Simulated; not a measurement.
# Ti₃InC: phonons at three volumes

Ti₃InC, cubic, space group Pm3̄m (No. 221); a = 4.198 Å. Phonons computed with PBEsol in the unnamed code at this volume V and at 0.97 and 1.03 V.

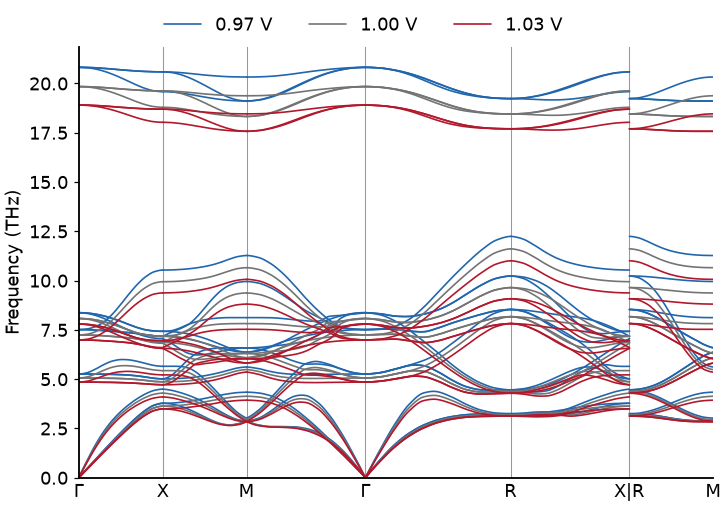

From 97 to 103 % of the volume the highest frequency goes from 20.81 THz to 18.90 THz. Every branch softens as the crystal expands.

The run says nothing on whether this crystal structure is the stable one.

Wall times in the study that this comes from, which may hold more runs than are used here (unnamed code, PBEsol, Ti3InC, 5 atoms, cutoff 420 eV), all on 4 threads of Arm Neoverse V1, shared host:

| run | k-mesh | q-mesh | runs | wall time |
| --- | --- | --- | --- | --- |
| SCF | 4×4×4 | – | 1 | 1.8 s |
| cell relaxation | 8×8×8 | – | 2 | 4.6 to 8.1 s each |
| DFPT phonons | 8×8×8 | – | 1 | 48 s |
| DFPT phonons | 8×8×8 | 4×4×4 | 3 | 21 min each |
| SCF | 8×8×8 | – | 2 | 1.6 to 1.7 s each |
